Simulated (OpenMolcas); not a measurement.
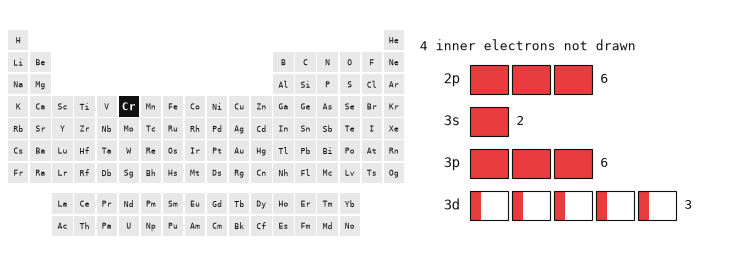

Left, the place of chromium in the periodic table; right, the outer shells of the leading configuration of the lowest level: a box for each of the 2l + 1 orbitals, shaded by the share of the shell that is filled, with the electron count at the right.

**Run report: Cr³⁺, multiconfigurational calculation (part 1 of 2)**

System: Cr³⁺, among 4 point charges of −2 e at 1.77 Å, tetrahedron (Td), whose field is part of the energies.
Method: state-averaged CASSCF, active space 3 electrons in the shell 3d, basis ANO-RCC-VDZP, DKH2 scalar Hamiltonian, spin-orbit coupling by RASSI with atomic mean-field integrals (OpenMolcas).

**Input**
```
&GATEWAY
Coord
1

Cr 0.0 0.0 0.0
Basis=ANO-RCC-VDZP
Group=NoSym
NoMove
AngMom=0.0 0.0 0.0
AMFI
XField
4 Angstrom 0
1.021910 1.021910 1.021910 -2.000000
1.021910 -1.021910 -1.021910 -2.000000
-1.021910 1.021910 -1.021910 -2.000000
-1.021910 -1.021910 1.021910 -2.000000
&SEWARD
&RASSCF
FileOrb=start.orb
Symmetry=1
Spin=4
nActEl=3 0 0
Inactive=9
Ras2=5
CIRoot=10 10 1
SDav=10
CIMx=300
Iter=120 100
PrWF=0.3
OrbListing=Nothing
MaxOrb=0
>>> COPY $Project.JobIph JOB001
&RASSCF
FileOrb=start.orb
Symmetry=1
Spin=2
nActEl=3 0 0
Inactive=9
Ras2=5
CIRoot=40 40 1
SDav=40
CIMx=300
Iter=120 100
PrWF=0.3
OrbListing=Nothing
MaxOrb=0
>>> COPY $Project.JobIph JOB002
&RASSI
NrOfJobIphs=2 10 40
1 2 3 4 5 6 7 8 9 10
1 2 3 4 5 6 7 8 9 10 11 12 13 14 15 16 17 18 19 20 21 22 23 24 25 26 27
28 29 30 31 32 33 34 35 36 37 38 39 40
IphNames
JOB001
JOB002
EJob
SpinOrbit
DIPRint=1.0
SOCoupling=1000.0
Subsets=2
Property=9
'ANGMOM' 1 'ANGMOM' 2 'ANGMOM' 3 'MLTPL  1' 1 'MLTPL  1' 2 'MLTPL  1' 3
'AMFI' 1 'AMFI' 2 'AMFI' 3
SOProperty=3
'ANGMOM' 1 'ANGMOM' 2 'ANGMOM' 3
```

The file start.orb holds starting orbitals from an earlier step. A driver script formed the levels outside the program, from RASSI's spin-orbit matrix and the active-space energies, averaged over the components of each term or state.

Hardware: 1 CPU thread, shared host.

Run as:
```bash
OMP_NUM_THREADS=1 MOLCAS_MEM=1689 MOLCAS_PROJECT=a pymolcas a.inp > a.log  # once for each step of the input, in one work folder
```

**Output (extracts)**
```
--- SEWARD ---
Basis set label: CR.ANO-RCC...5S4P2D1F.

      Electronic valence basis set:
      ------------------
      Associated Effective Charge  24.000000 au
      Associated Actual Charge     24.000000 au
      Nuclear Model: Point charge

      Shell  nPrim  nBasis  Cartesian Spherical Contaminant
         s      21       5        X
         p      15       4        X
         d      10       2                 X
         f       6       1                 X
                  Relativistic Douglas-Kroll-Hess integrals:
                    - DKH order of Hamiltonian: 2
                    - DKH order of Properties : 0
                  Atomic mean-field integrals
--- RASSCF ---
Wave function specifications:
      -----------------------------

      Number of closed shell electrons          18
      Number of electrons in active shells       3
      Max number of holes in RAS1 space          0
      Max nr of electrons in RAS3 space          0
      Number of inactive orbitals                9
      Number of active orbitals                  5
      Number of secondary orbitals              20
      Spin quantum number                      1.5
      State symmetry                             1
Orbital specifications:
      -----------------------

      Symmetry species                           1
                                                 a
      Frozen orbitals                            0
      Inactive orbitals                          9
      Active orbitals                            5
      RAS1 orbitals                              0
      RAS2 orbitals                              5
      RAS3 orbitals                              0
      Secondary orbitals                        20
      Deleted orbitals                           0
      Number of basis functions                 34
      Number of CSFs                            10
      Number of root(s) required                10
      Iter CI   SX   CI       RASSCF       Energy    max ROT     max BLB   max BLB  Level Ln srch  Step   QN
          iter iter root      energy       change     param      element    value   shift minimum  type update
 Nr of preliminary CI iterations:   1
      Total energies have been shifted. Add                -1000.00 au
        1   1    8    0   -54.68458208    0.00E+00  -2.02E-01*   8  21 1 -3.82E-01*  0.17   0.00    SX    NO
        2   1    8    0   -54.90892822   -2.24E-01*  3.97E-02    9  22 1  1.90E-01*  0.44   0.00    SX    NO
        3   1    7    0   -54.92584725   -1.69E-02* -1.83E-02    8  21 1 -3.32E-02*  0.35   0.00    SX    NO
        4   1    6    0   -54.92721009   -1.36E-03* -4.48E-03    9  22 1  1.71E-02*  0.38   0.00    SX    NO
        5   1    7    0   -54.92736761   -1.58E-04* -1.49E-03    9  22 1 -4.60E-03*  0.37   0.76    QN   YES
        6   1    6    0   -54.92738727   -1.97E-05*  1.44E-04    8  13 1  3.25E-04*  0.37   1.03    QN   YES
        7   1    5    0   -54.92738750   -2.31E-07*  4.63E-05    9  10 1  1.19E-04*  0.37   1.36    QN   YES
        8   1    4    0   -54.92738752   -2.30E-08* -4.37E-06    9  10 1  1.28E-05   0.37   1.04    QN   YES
        9   1    4    0   -54.92738752   -3.51E-10   1.93E-06    9  23 1 -3.11E-06   0.37   1.37    QN   YES
      Convergence after  9 iterations
       10   1    4    0   -54.92738752   -3.57E-11   1.93E-06    9  19 1  2.28E-07   0.37   1.37    QN   YES
      Natural orbitals and occupation numbers for root  1
      sym 1:   0.116448   0.116448   0.883552   0.883552   1.000000
      Natural orbitals and occupation numbers for root  2
      sym 1:   0.888798   0.111202   1.000000   0.111202   0.888798
      Natural orbitals and occupation numbers for root  3
      sym 1:   0.910857   0.089143   0.910857   0.089143   1.000000
::    RASSCF root number  1 Total energy:  -1054.95912287
::    RASSCF root number  2 Total energy:  -1054.95912287
::    RASSCF root number  3 Total energy:  -1054.95912287
::    RASSCF root number  4 Total energy:  -1054.94791009
::    RASSCF root number  5 Total energy:  -1054.94791009
::    RASSCF root number  6 Total energy:  -1054.94791009
::    RASSCF root number  7 Total energy:  -1054.93431644
::    RASSCF root number  8 Total energy:  -1054.87281996
::    RASSCF root number  9 Total energy:  -1054.87281996
::    RASSCF root number 10 Total energy:  -1054.87281996
--- RASSCF ---
Wave function specifications:
      -----------------------------

      Number of closed shell electrons          18
      Number of electrons in active shells       3
      Max number of holes in RAS1 space          0
      Max nr of electrons in RAS3 space          0
      Number of inactive orbitals                9
      Number of active orbitals                  5
      Number of secondary orbitals              20
      Spin quantum number                      0.5
      State symmetry                             1
Orbital specifications:
      -----------------------

      Symmetry species                           1
                                                 a
      Frozen orbitals                            0
      Inactive orbitals                          9
      Active orbitals                            5
      RAS1 orbitals                              0
      RAS2 orbitals                              5
      RAS3 orbitals                              0
      Secondary orbitals                        20
      Deleted orbitals                           0
      Number of basis functions                 34
      Number of CSFs                            40
      Number of root(s) required                40
      Iter CI   SX   CI       RASSCF       Energy    max ROT     max BLB   max BLB  Level Ln srch  Step   QN
          iter iter root      energy       change     param      element    value   shift minimum  type update
 Nr of preliminary CI iterations:   1
      Total energies have been shifted. Add                -1000.00 au
        1   1    7    0   -54.81420127    0.00E+00  -1.65E-02   13  26 1 -1.36E-02*  0.37   0.00    SX    NO
        2   1    7    0   -54.81540353   -1.20E-03*  1.56E-03    7  20 1 -1.54E-02*  0.35   0.00    SX    NO
        3   1    6    0   -54.81551181   -1.08E-04*  1.67E-03    3  20 1 -1.51E-03*  0.35   0.00    SX    NO
        4   1    6    0   -54.81552294   -1.11E-05*  2.89E-04    7  20 1 -1.59E-03*  0.35   0.00    SX    NO
        5   1    6    0   -54.81552416   -1.22E-06*  1.42E-04    7  20 1  2.88E-04*  0.35   0.81    QN   YES
        6   1    5    0   -54.81552432   -1.57E-07*  3.57E-05    6  16 1 -2.16E-05   0.35   1.12    QN   YES
        7   1    4    0   -54.81552432   -4.49E-09   4.43E-06    6  16 1 -5.87E-06   0.35   1.09    QN   YES
      Convergence after  7 iterations
        8   1    4    0   -54.81552432   -7.30E-11   4.43E-06    8  13 1 -8.26E-07   0.35   1.09    QN   YES
      Natural orbitals and occupation numbers for root  1
      sym 1:   0.911686   0.196935   1.620655   0.134634   0.136090
      Natural orbitals and occupation numbers for root  2
      sym 1:   1.620655   0.114838   0.911686   0.177139   0.175682
      Natural orbitals and occupation numbers for root  3
      sym 1:   0.683409   0.466895   0.959262   0.332582   0.557852
::    RASSCF root number  1 Total energy:  -1054.88260082
::    RASSCF root number  2 Total energy:  -1054.88260082
::    RASSCF root number  3 Total energy:  -1054.87594843
::    RASSCF root number  4 Total energy:  -1054.87594843
::    RASSCF root number  5 Total energy:  -1054.87594843
::    RASSCF root number  6 Total energy:  -1054.87477829
::    RASSCF root number  7 Total energy:  -1054.87477829
::    RASSCF root number  8 Total energy:  -1054.87477829
::    RASSCF root number  9 Total energy:  -1054.86947356
::    RASSCF root number 10 Total energy:  -1054.85235918
::    RASSCF root number 11 Total energy:  -1054.85235918
::    RASSCF root number 12 Total energy:  -1054.85235918
::    RASSCF root number 13 Total energy:  -1054.84765420
::    RASSCF root number 14 Total energy:  -1054.84765420
::    RASSCF root number 15 Total energy:  -1054.84765420
::    RASSCF root number 16 Total energy:  -1054.84735728
::    RASSCF root number 17 Total energy:  -1054.84735728
::    RASSCF root number 18 Total energy:  -1054.84735728
::    RASSCF root number 19 Total energy:  -1054.84304661
::    RASSCF root number 20 Total energy:  -1054.84304661
::    RASSCF root number 21 Total energy:  -1054.83635247
::    RASSCF root number 22 Total energy:  -1054.83635247
::    RASSCF root number 23 Total energy:  -1054.83635247
::    RASSCF root number 24 Total energy:  -1054.83421857
::    RASSCF root number 25 Total energy:  -1054.83421857
::    RASSCF root number 26 Total energy:  -1054.83183928
::    RASSCF root number 27 Total energy:  -1054.83183928
::    RASSCF root number 28 Total energy:  -1054.83183928
::    RASSCF root number 29 Total energy:  -1054.77113169
::    RASSCF root number 30 Total energy:  -1054.77113169
```

(Continued in part 2.) Outcome of the run: converged.

Cost: the OpenMolcas run behind this took 11 s on one thread (processor not recorded).
